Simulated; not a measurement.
**Geometry relaxation of B$_{4}$N$_{5}$ (part 1 of 4)**

The run: geometry relaxation of B$_{4}$N$_{5}$ (slab, 9 atoms in the cell). Method and program: DFT PBE+D3(BJ), scalar-relativistic, plane waves, PAW, spin-polarised.

The structure derives from an entry of the Crystallography Open Database. The input holds or restrains some coordinates. Forces given for the steps count only the free coordinates. It belongs to a series of runs on one base structure; here: N put at a top B site. Figures and captions count atoms from 1; the log counts them from 0 in places.

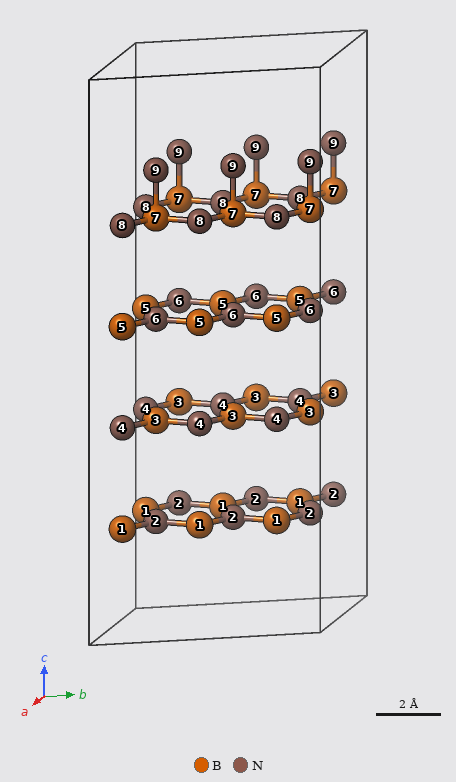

The input geometry (ball-and-stick view of the 2 × 3 repeat of the cell, with the vacuum cut short, seen slightly off an axis; atoms are numbered from 1 in the order of the input). An atom can appear more than once, as a periodic image.

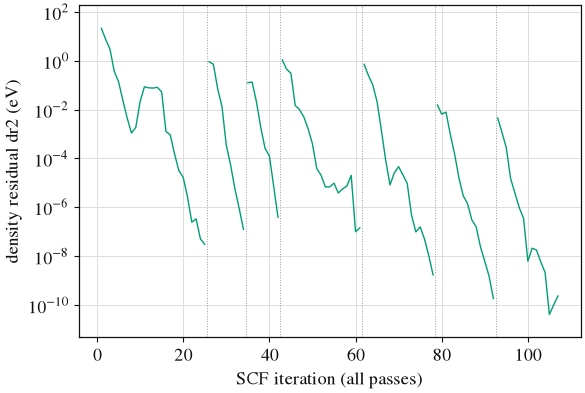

Convergence of the self-consistent field: density residual dr2 against the SCF iteration. The dotted lines part the SCF passes of the relaxation: geometry steps, rejected trials and re-solves on a re-selected basis. The 7 passes take 8 to 25 iterations each, 107 in all.

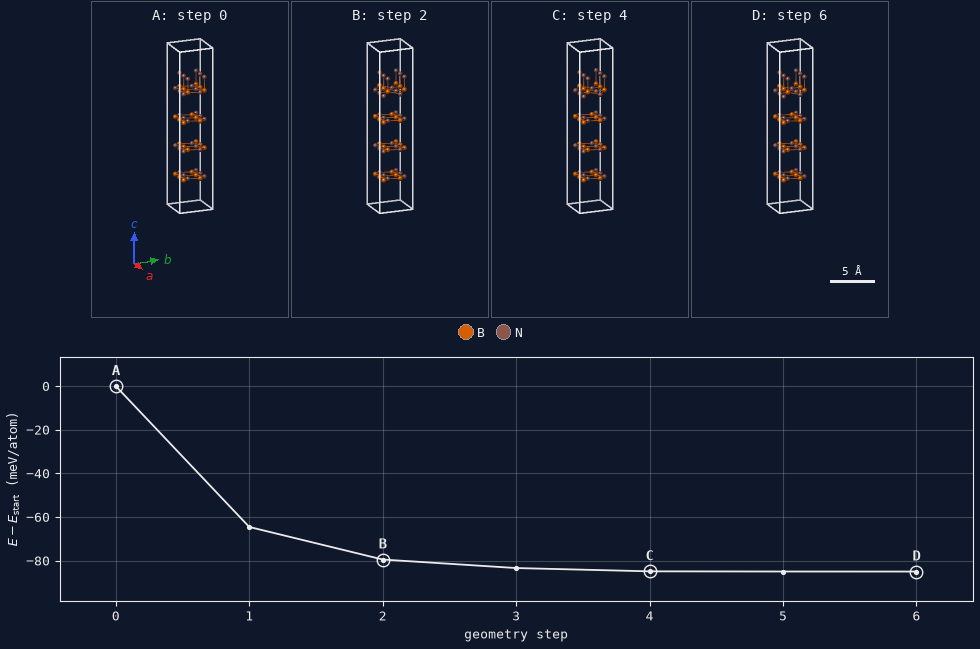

Frames of the restrained relaxation (ball-and-stick view of the 3 × 2 repeat of the cell, with the vacuum cut short, seen slightly off an axis) above the curves, on which the letters mark them (the first geometry is step 0 here and step 1 in the log).

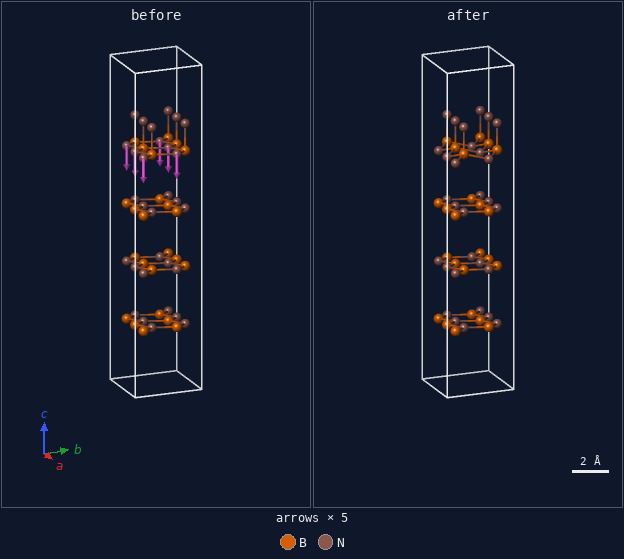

Before (left) and after (right) the restrained relaxation, at one scale (ball-and-stick view of the 3 × 2 repeat of the cell, with the vacuum cut short, seen slightly off an axis). The pink arrows give the displacements, magnified 5 times. N8 moves most: 0.29 Å. By element the largest moves are N 0.29 Å, B 0.03 Å. The cell stays as it was. Among the contacts that change: B7–N8 1.447 → 1.483 Å, B7–N9 1.560 → 1.546 Å. Among the angles that change: N8–B7–N9 90.0° → 102.6°, B7–N8–B7 120.0° → 115.4°, N8–B7–N8 120.0° → 115.4°. Over 6 geometry steps the energy falls by 85.0 meV per atom. Largest force component: 4.7 eV/Å at the start, 0.0085 eV/Å at the end. (Atoms are counted from 1 in the order of the input.)

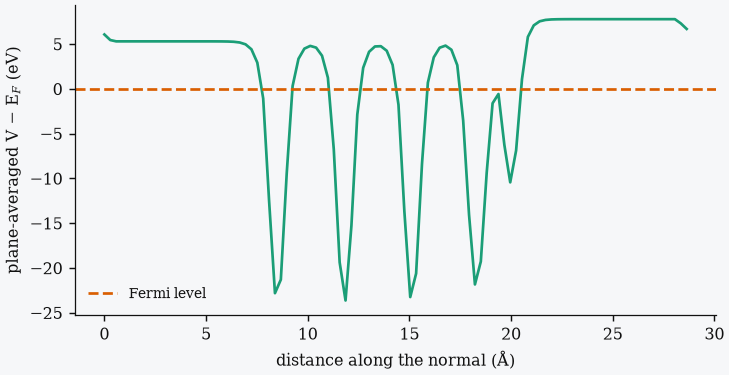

Plane average of the electrostatic potential energy of an electron across the cell, from the Fermi level. The vacuum level lies 7.79 eV above the Fermi level on the upper side and 5.31 eV on the lower.

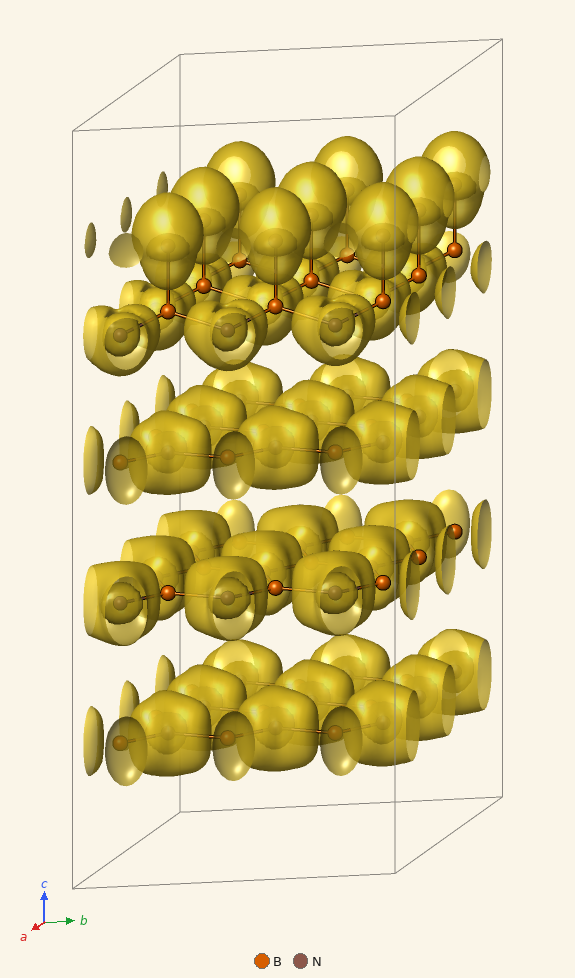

Isosurface of the ELF at 0.7 (yellow), seen slightly off an axis. Core shells and regions of very low density are left out. Sticks mark near contacts. Along the contacts the grid gives the following. B–N (1.45 Å): the ELF peaks at about 0.95 between the atoms, which marks a shared but strongly polarised pair. Core electrons are frozen (PAW), so the fields are smoothed inside the atomic spheres.

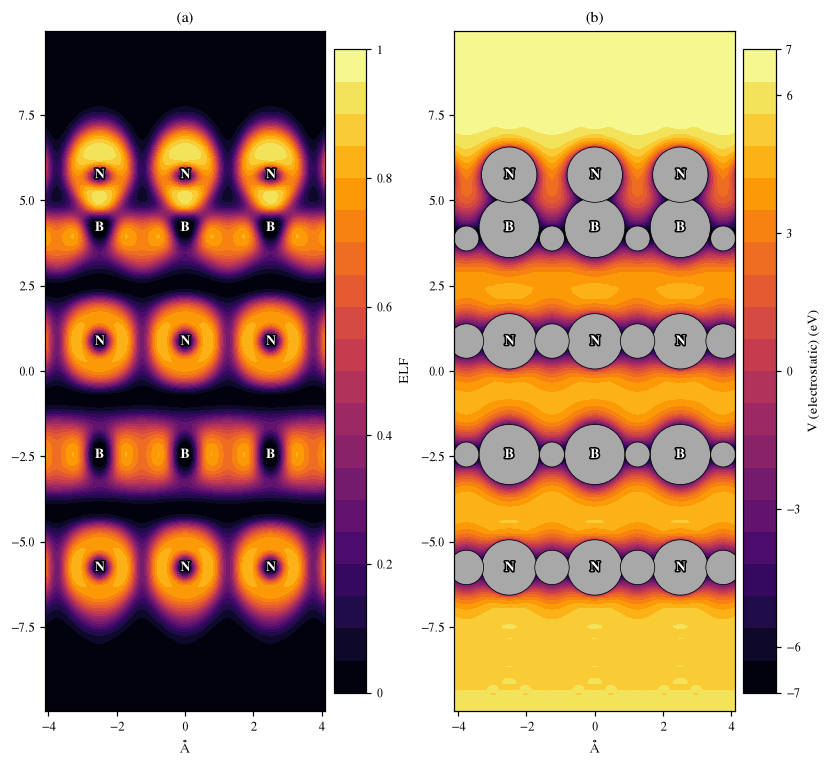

(a) ELF; (b) electrostatic potential (local pseudopotential plus Hartree) felt by an electron on the (11̄0) plane of the calculation cell, a cut from vacuum to vacuum. Grey discs, where drawn, cover atomic cores. B–N (1.55 Å): the ELF peaks at about 0.95 between the atoms, which marks a shared but strongly polarised pair.

The input that produced these results follows, with the program's output.

### Input
```yaml
crystal:
  lattice:
    - [2.5064381127, 0.0, 0.0]
    - [-1.2532190563, 2.1706390786, 0.0]
    - [0.0, 0.0, 28.925271178]
  atoms:
    - { symbol: B, position: [0.6666666667, 0.3333333333, 0.2938606849] }
    - { symbol: "N", position: [0.3333333333, 0.6666666667, 0.2938606849] }
    - { symbol: B, position: [0.3333333333, 0.6666666667, 0.4082389981] }
    - { symbol: "N", position: [0.6666666667, 0.3333333333, 0.4082389981] }
    - { symbol: B, position: [0.6666666667, 0.3333333333, 0.5226173113] }
    - { symbol: "N", position: [0.3333333333, 0.6666666667, 0.5226173113] }
    - { symbol: B, position: [0.3333333333, 0.6666666667, 0.6369956245] }
    - { symbol: "N", position: [0.6666666667, 0.3333333333, 0.6369956245] }
    - { symbol: "N", position: [0.3333333333, 0.6666666667, 0.6909277032], spin: 3.0 }
basis:
  ecutwfc: 420
kpoints:
  mp_grid: { grid: [12, 12, 1] }
hamiltonian:
  xc: pbe
  dispersion: d3bj
scf:
  occupations: { method: gaussian, width: 0.05 }
output:
  forces: true
  eigenvalues: true
  populations: true
  write_density: true
  write_potential: true
  elf: true
  volumetric_format: npy
magnetization:
  spin_polarized: true
relax:
  adjacent_minimum: "off"
  f_tol: 0.03
  max_steps: 70
  constraints: [{ sites: [0, 1, 2, 3] }]
efield:
  axis: 3
  dipole_correction: true
  ramp_width: 0.04
```

Launched with:
```bash
dft run input.yaml --threads 2 --pin off --max-ram 5120MiB --backend cpu --events-out ev --progress --plain --runs-dir out
```

### What the program printed
```
Engine: dft, aarch64-unknown-linux-gnu
Pseudopotentials: kind: paw
Pseudopotential: B, paw, valence charge 3, recommended cutoff 420 eV (normal), B.paw
Pseudopotential: N, paw, valence charge 5, recommended cutoff 420 eV (normal), N.paw
Functional definition: PBE
  parameter kappa = 0.804
  parameter beta = 0.06672455060314922
  exchange = pbe_x(kappa = kappa, mu = beta*pi^2/3)
  correlation = pbe_c(beta = beta)
Crystal: 9 atoms, lattice volume = 157.370 Å³
Basis set: ecut = 420 eV, 3091 PW (Γ), exchange–correlation on 36×36×400 points (8 copies of the dense FFT grid, shifted against one another)
Bands: 29, of which v1, the nominal top of the filled ones, is band 19 counted from 1 (18 counted from 0)
Symmetry: 6 space group operations
k-points: 19 of 144 (time reversal used)
Non-local potential: B, projectors of the file, l = 0: 2, l = 1: 2, l = 2: 1
Non-local potential: N, projectors of the file, l = 0: 2, l = 1: 2, l = 2: 1
PAW form: soft (Blöchl's): semilocal exchange-correlation on the pseudo side does not see the compensation charge
PAW one-centre angular grid: B, 110 points (default); XC on 64 Gauss nodes
PAW one-centre angular grid: N, 110 points (default); XC on 64 Gauss nodes
Starting moments: Σ|m| = 3 μB on 1 of 9 sites
Initial wavefunctions: pseudopotential atomic-orbital guess
Functional: x = pbe(κ = 0.804, μ = 0.2195149727645171), c = pbe(β = 0.06672455060314922)
```

The PBE+D3(BJ) relaxation behind this (9 atoms in its input) took 3.1 min (wall time) on 2 threads of Arm Neoverse V1, with a peak memory of 0.47 GiB. The host was shared, so the time is rough. The program was a development build.
